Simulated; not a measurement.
# BN: geometry relaxation

BN (F-43m, 2 atoms in the cell), computed with DFT PBEsol, scalar-relativistic, plane waves, PAW, no spin polarisation.

The structure derives from an entry of the Crystallography Open Database. Figures and captions count atoms from 1; the log counts them from 0 in places.

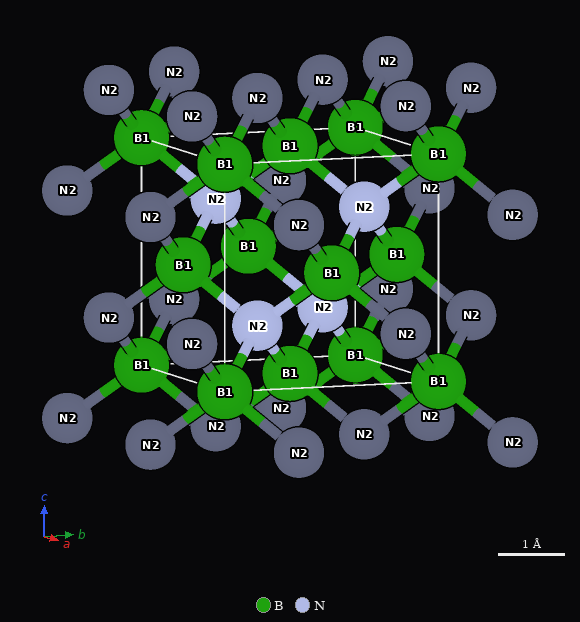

Figure 1. The starting structure (ball-and-stick view of the cell 4 times as large as that of the calculation, set on its symmetry axes, seen slightly off an axis; neighbours outside the cell are drawn fainter; atoms are numbered from 1 in the order of the input). Near neighbours in the crystal (not all of them lie inside the picture): B has 4 N at 1.51 Å; N has 4 B at 1.51 Å.

### Input file
```yaml
crystal:
  lattice:
    - [0.0, 1.7378284745, 1.7378284745]
    - [1.7378284745, 0.0, 1.7378284745]
    - [1.7378284745, 1.7378284745, 0.0]
  atoms:
    - { symbol: B, position: [0.0, 0.0, 0.0] }
    - { symbol: "N", position: [0.25, 0.25, 0.25] }
basis:
  ecutwfc: 420
kpoints:
  mp_grid: { grid: [12, 12, 12] }
hamiltonian:
  xc: pbesol
scf:
  occupations: { method: fixed }
output:
  forces: true
  stress: true
  eigenvalues: true
  write_density: true
  write_potential: true
  elf: true
  volumetric_format: npy
relax:
  adjacent_minimum: "off"
  f_tol: 0.002
  max_steps: 60
  cell: { stress_tol: 0.02595, p_target: 51.9 }
```

Launch command:
```bash
dft run input.yaml --threads 1 --pin off --max-ram 2560MiB --backend cpu --events-out ev --progress --plain --runs-dir out
```

### Log
```
Engine: dft, x86_64-unknown-linux-gnu
Pseudopotentials: kind: paw
Pseudopotential: B, paw, valence charge 3, recommended cutoff 420 eV (normal), B.paw
Pseudopotential: N, paw, valence charge 5, recommended cutoff 420 eV (normal), N.paw
Functional definition: PBEsol
  exchange = pbesol_x
  correlation = pbesol_c
Crystal: 2 atoms, lattice volume = 10.497 Å³
Basis set: ecut = 420 eV, 181 PW (Γ), exchange–correlation on 36×36×36 points (8 copies of the dense FFT grid, shifted against one another)
Bands: 8, of which v1, the nominal top of the filled ones, is band 4 counted from 1 (3 counted from 0)
Symmetry: 24 space group operations
Space group: F-43m (ITA 216), of the structure as read, at distance tolerance 2.2e-5 Å
k-points: 72 of 1728 (time reversal used)
Non-local potential: B, projectors of the file, l = 0: 2, l = 1: 2, l = 2: 1
Non-local potential: N, projectors of the file, l = 0: 2, l = 1: 2, l = 2: 1
PAW form: soft (Blöchl's): semilocal exchange-correlation on the pseudo side does not see the compensation charge
PAW frozen core: B, regenerated for the run's functional, and the local potential with it (the file was generated under x = pbe(κ = 0.804, μ = 0.2195149727645171), c = pbe(β = 0.06672455060314922))
PAW frozen core: N, regenerated for the run's functional, and the local potential with it (the file was generated under x = pbe(κ = 0.804, μ = 0.2195149727645171), c = pbe(β = 0.06672455060314922))
PAW one-centre angular grid: B, 110 points (default); XC on 64 Gauss nodes
PAW one-centre angular grid: N, 110 points (default); XC on 64 Gauss nodes
Initial density: superposition of atomic densities (neutral atoms: chi_scale 0, normalization atom), corrected by the library's trained network
Initial wavefunctions: pseudopotential atomic-orbital guess
Functional: x = pbesol(κ = 0.804, μ = 0.12345679012345678), c = pbesol(β = 0.046)
SCF iter   1: F=—  HF=-533.659505 eV  |F-HF|=—  |Δ(HF+E_count)|=         —  Δρ=1.40e-2  dr2=1.43e-2  ethr=1.77e-3  ⟨swp⟩=3.9  Hψ=3286  notcnv=0  defer=111
preconditioner: auto → none  [insulator: Δε(μ)=4.284 eV  Ē_g=21.646 eV  n_scr=0 (ndim 8)  ℏωp=32.4 eV  f_vac=0.000  ε∞_Penn≈3.2]
SCF iter   2: F=—  HF=-533.654863 eV  |F-HF|=—  |Δ(HF+E_count)|=   4.64e-3  Δρ=3.40e-3  dr2=7.45e-4  ethr=1.78e-4  ⟨swp⟩=2.3  Hψ=1373  notcnv=0  defer=137
SCF iter   3: F=—  HF=-533.654679 eV  |F-HF|=—  |Δ(HF+E_count)|=   1.84e-4  Δρ=1.23e-3  dr2=7.04e-5  ethr=9.31e-6  ⟨swp⟩=3.0  Hψ=1004  notcnv=0  defer=138
SCF iter   4: F=—  HF=-533.654685 eV  |F-HF|=—  |Δ(HF+E_count)|=   5.98e-6  Δρ=1.82e-4  dr2=8.95e-7  ethr=8.80e-7  ⟨swp⟩=2.6  Hψ=918  notcnv=0  defer=105
iter 5 did not close the SCF: its close was put off for the readings that it lacked (scf_convergence_deferred on its scf_iter line)
SCF iter   5: F=-533.654687 eV  HF=-533.654687 eV  |F-HF|=4.34e-9  |Δ(HF+E_count)|=   1.55e-6  Δρ=7.66e-6  dr2=1.36e-9  ethr=1.12e-8  ⟨swp⟩=2.4  Hψ=801  notcnv=0  defer=129
SCF iter   6: F=-533.654687 eV  HF=-533.654687 eV  |F-HF|=2.43e-11  |Δ(HF+E_count)|=   5.35e-9  Δρ=6.74e-7  dr2=8.02e-12  ethr=1.70e-11  ⟨swp⟩=6.3  Hψ=3619  notcnv=0
SCF 1 converged in 6 iterations: F = -533.654687 eV  dr2 = 8.02e-12
  greatest PAW one-centre occupation: 0.796 electrons in one spin orbital (limit 2), on the N atom at site 1 (counted from 0), in its partial waves of l = 0
relax step   1: F+E_penalty+E_count = -533.65468670 eV  Δ(F+E_penalty+E_count) = +0.000e0 eV  max|allowed force component| = 4.048e-16 eV/Å  Δτ_max = 0.0000 Å  P = +51.893 GPa  Ω = 10.497 Å³  (6 SCF iters, dr2 threshold 1.00e-7 eV, accepted)
Initial density: handed on by an earlier stage of this run
Initial wavefunctions: pseudopotential atomic-orbital guess (no wavefunctions were taken with the density)
iter 1 solved again at ethr=3.86e-9 eV; its pass at ethr=3.10e-3 eV (dr2=3.09e-7 eV) is discarded
SCF iter   1: F=—  HF=-533.654686 eV  |F-HF|=—  |Δ(HF+E_count)|=         —  Δρ=6.94e-7  dr2=9.06e-12  ethr=3.86e-9  ⟨swp⟩=3.0  Hψ=4973  notcnv=0  defer=120
preconditioner: auto → none  [insulator: Δε(μ)=4.406 eV  Ē_g=21.684 eV  n_scr=0 (ndim 8)  ℏωp=32.4 eV  f_vac=0.000  ε∞_Penn≈3.2]
SCF iter   2: F=-533.654687 eV  HF=-533.654687 eV  |F-HF|=6.48e-12  |Δ(HF+E_count)|=   4.47e-7  Δρ=3.55e-7  dr2=2.55e-12  ethr=1.00e-12  ⟨swp⟩=7.0  Hψ=3655  notcnv=0
SCF 2 converged in 2 iterations: F = -533.654687 eV  dr2 = 2.55e-12
relax step   2: F+E_penalty+E_count = -533.65468670 eV  Δ(F+E_penalty+E_count) = -1.251e-12 eV  max|allowed force component| = 4.048e-16 eV/Å  Δτ_max = 0.0000 Å  P = +51.893 GPa  Ω = 10.497 Å³  stress off target by 6.77e-3 GPa  SCF on the basis re-selected at this cell (its energy is not comparable with the rows above)  (2 SCF iters)
basis re-selected at this cell: Δ(F+E_penalty+E_count) = -1.251e-12 eV, ΔP = -0.000 GPa vs the last step (what re-selecting the basis moved, of the pressure what is left beyond the Pulay correction that the steps carried, after the strain that the cell walked since its last selection, with what the two solves' SCF thresholds leave and, on support functions, any second-order correction that the steps lacked; it is no measure of the basis error at this ecutwfc). This SCF's stress stands 6.77e-3 GPa from its target on what of the cell is left free (relax.cell.stress_tol is 2.60e-2 GPa) and its largest allowed force component is 4.05e-16 eV/Å (relax.f_tol is 2.00e-3 eV/Å): within both
SCF converged after 2 iterations
Free energy (F): -533.654687 eV
Harris-Foulkes:  -533.654687 eV  (|F-HF|=6.48e-12)
Internal energy: -533.654687 eV  (E = F + TS)
E sigma→0 (E₀):  -533.654687 eV
Fermi energy:    13.132765 eV
--- Per-component energies (eV) ---
  E_band       = 36.865686
  E_kinetic    = 192.343364
  E_local      = -162.876913  (includes V_loc(G=0)·N_el)
  E_nonlocal   = 57.917976
  E_hartree    = 45.465159
  E_xc         = -94.479070
  E_vxc        = -118.029114  (∫ρ·V_xc dr)
  E_paw        = -199.315410  (= ΣΔE_a)
  E_vpaw       = -23.420036  (= ΣTr[D̂ρ^β])
  E_aug_tail   = 0.000097  (compensation charges beyond the density's cutoff)
  E_ewald      = -372.752699
  E_core_change = 0.042810  (= ΣΔE_core)
  E_smearing   = -0.000000  (= −TS)
  E_closure    = 0.000000  (closes the sum)
  Σ components = -533.654687   (vs F -533.654687, Δ=0.00e0)
--- Forces (eV/Å), atoms counted from 1 ---
  atom   1  B      0.00000000    -0.00000000    -0.00000000
  atom   2  N     -0.00000000    -0.00000000     0.00000000
  max |Σ_I F_I| component: 6.71e-16 eV/Å
--- Stress (GPa, compression-positive) ---
       51.893232       0.000000      -0.000000
       -0.000000      51.893232       0.000000
       -0.000000       0.000000      51.893232
  P = ⅓ Tr σ = 51.8932 GPa (518.932 kbar)
--- Band table (eV; the first three rows and the last of 72) ---
  k-point 0: bands = ["-8.5268", "13.1328", "13.1328", "13.1328", "22.4592", "22.4592", "22.4592", "25.3367"]
  k-point 1: bands = ["-8.3407", "12.1357", "12.9251", "12.9251", "22.7725", "22.7725", "22.8100", "25.8397"]
  k-point 2: bands = ["-7.7876", "9.8375", "12.4244", "12.4244", "23.4021", "23.4890", "23.4890", "27.0394"]
  k-point 71: bands = ["-1.7043", "5.0036", "5.1435", "5.6687", "23.0839", "27.8308", "28.1623", "29.6820"]
--- Relaxed structure (1 steps of the walk, 1 accepted, 1 SCFs on fresh bases) ---
  F+E_penalty+E_count = -533.65468670 eV   max|allowed force component| = 4.048e-16 eV/Å   (the final SCF, on the basis selected at the relaxed cell)
  cell:  # Å, volume = 10.4967 Å³
    - [0.0, 1.7378284745, 1.7378284745]
    - [1.7378284745, 0.0, 1.7378284745]
    - [1.7378284745, 1.7378284745, 0.0]
  atoms:
    - { symbol: B, position: [0.0, 0.0, 0.0] }
    - { symbol: N, position: [0.25, 0.25, 0.25] }
```

### Trajectory as extended XYZ (Å, eV, eV/Å), 2 frames, from step=1 to step=2
```
2
Lattice="0.0000 1.7378 1.7378 1.7378 0.0000 1.7378 1.7378 1.7378 0.0000" Properties=species:S:1:pos:R:3:forces:R:3 step=1 energy=-533.65469 pressure_GPa=51.89
B     0.0000    0.0000    0.0000    0.0000   0.0000   0.0000
N     0.8689    0.8689    0.8689    0.0000   0.0000   0.0000
2
Lattice="0.0000 1.7378 1.7378 1.7378 0.0000 1.7378 1.7378 1.7378 0.0000" Properties=species:S:1:pos:R:3:forces:R:3 step=2 energy=-533.65469 pressure_GPa=51.89
B     0.0000    0.0000    0.0000    0.0000   0.0000   0.0000
N     0.8689    0.8689    0.8689    0.0000   0.0000   0.0000
```

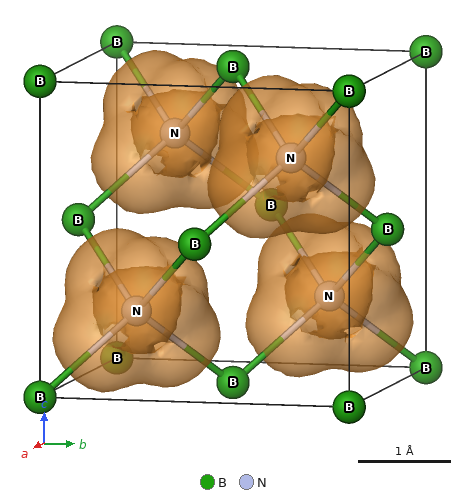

Figure 2. Isosurface of the electron localisation function at 0.7 (orange), seen slightly off an axis. Only the valence region is drawn (cores and ρ < 0.01 e/Å³ removed). Sticks mark near contacts. The outline is the cell set on symmetry axes. Values along the shortest contacts: In a PAW calculation such maps are meaningful between the atoms, not at the nuclei.

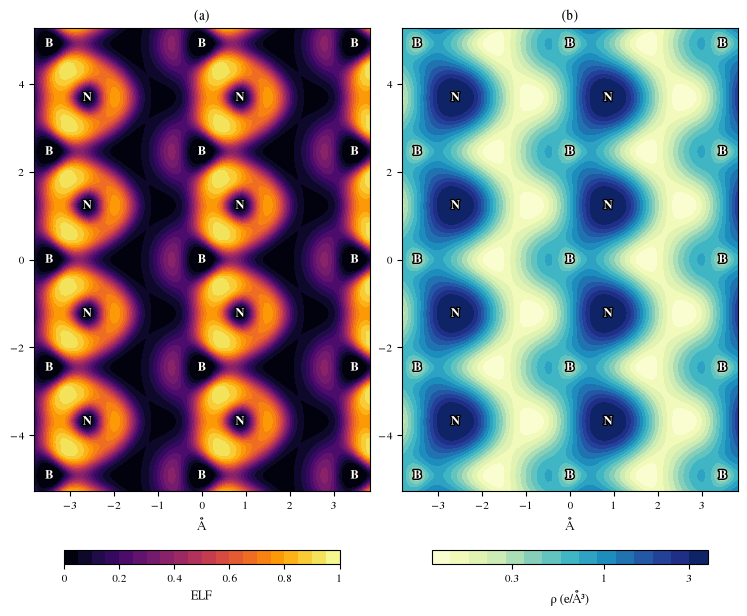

Figure 3. (a) ELF; (b) valence pseudo-density on the (011) plane of the conventional cell. The section cuts through B and N sites. B–N (1.51 Å): ρ is about 1.6 e/Å³ halfway; the ELF peaks at about 0.95 between the atoms, which marks a polar covalent bond. Away from the nuclei the density in this plane falls to 0.11 e/Å³ at its lowest.

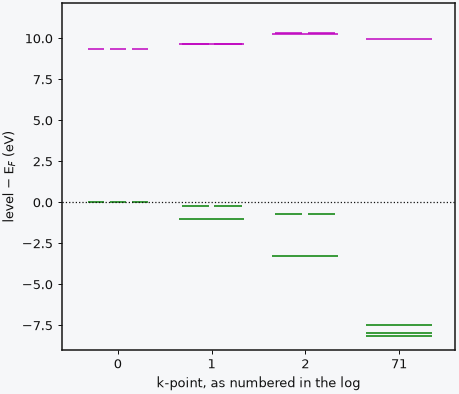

Figure 4. Kohn–Sham levels near the Fermi level (dotted) at the few k-points that the log prints; levels within 0.02 eV of each other stand side by side. Among these points the highest filled and lowest empty levels are 9.33 eV apart; the gap on the full mesh, 4.41 eV, has an edge at a point that isn't printed.

### Results in brief

- outcome: converged
- space group (tolerance 0.01 Å): F-43m (216)
- electrons treated: 8
- free energy: −533.6547 eV
- Fermi energy: 13.133 eV
- gap on the k-point mesh: 4.41 eV
- pressure: 51.89 GPa
- final volume: 10.50 Å³
- largest force (length of the vector) at the end: under 0.001 eV/Å
- final cell: a = 2.458 Å, b = 2.458 Å, c = 2.458 Å, α = 60.00°, β = 60.00°, γ = 60.00°
- hardware: 1 thread of Intel Xeon @ 2.50GHz (Skylake/Cascade Lake), 64 GiB of memory available, shared host
- wall time: 2.8 s
- peak memory: 0.33 GiB

### Remarks

The cell was relaxed to the target pressure of the input; what is minimised is then the enthalpy E + pV.
